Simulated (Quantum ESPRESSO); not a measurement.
# ZnSiAs₂ seen along its three axes

ZnSiAs₂, tetragonal, space group I4̄2d (No. 122), with a = 5.532 Å and c = 10.812 Å. This is the relaxed structure, by LDA in Quantum ESPRESSO.

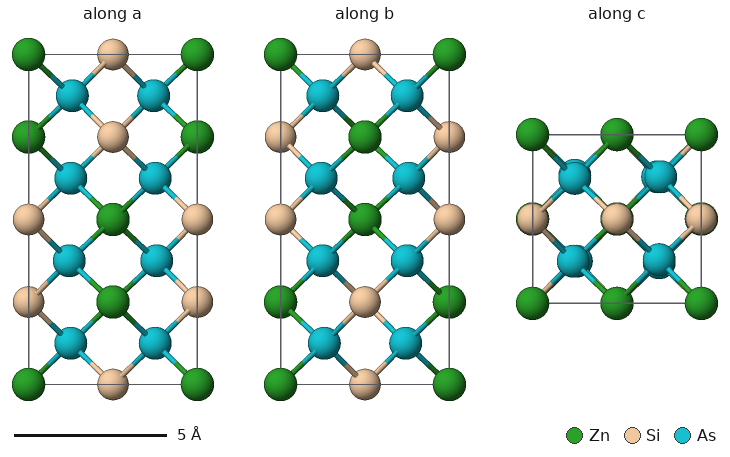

Down c the outline of the cell is a square, 5.53 Å on a side. The other two views show the cell's height c = 10.81 Å.

Atoms that lie behind one another merge in such a view: the 31 balls drawn show at 23 places down a, 23 places down b and 17 places down c.

Whether ZnSiAs₂ takes this structure at room conditions isn't tested here.

Cost of the run (Quantum ESPRESSO's pw.x, cell relaxation, LDA, ZnSiAs2, 8 atoms, k-mesh 6×6×6, cutoff 1088.5 eV): 26 min of wall time on 4 MPI ranks of Arm Neoverse V1, shared host.

[This study's Quantum ESPRESSO runs used version 7.5.]
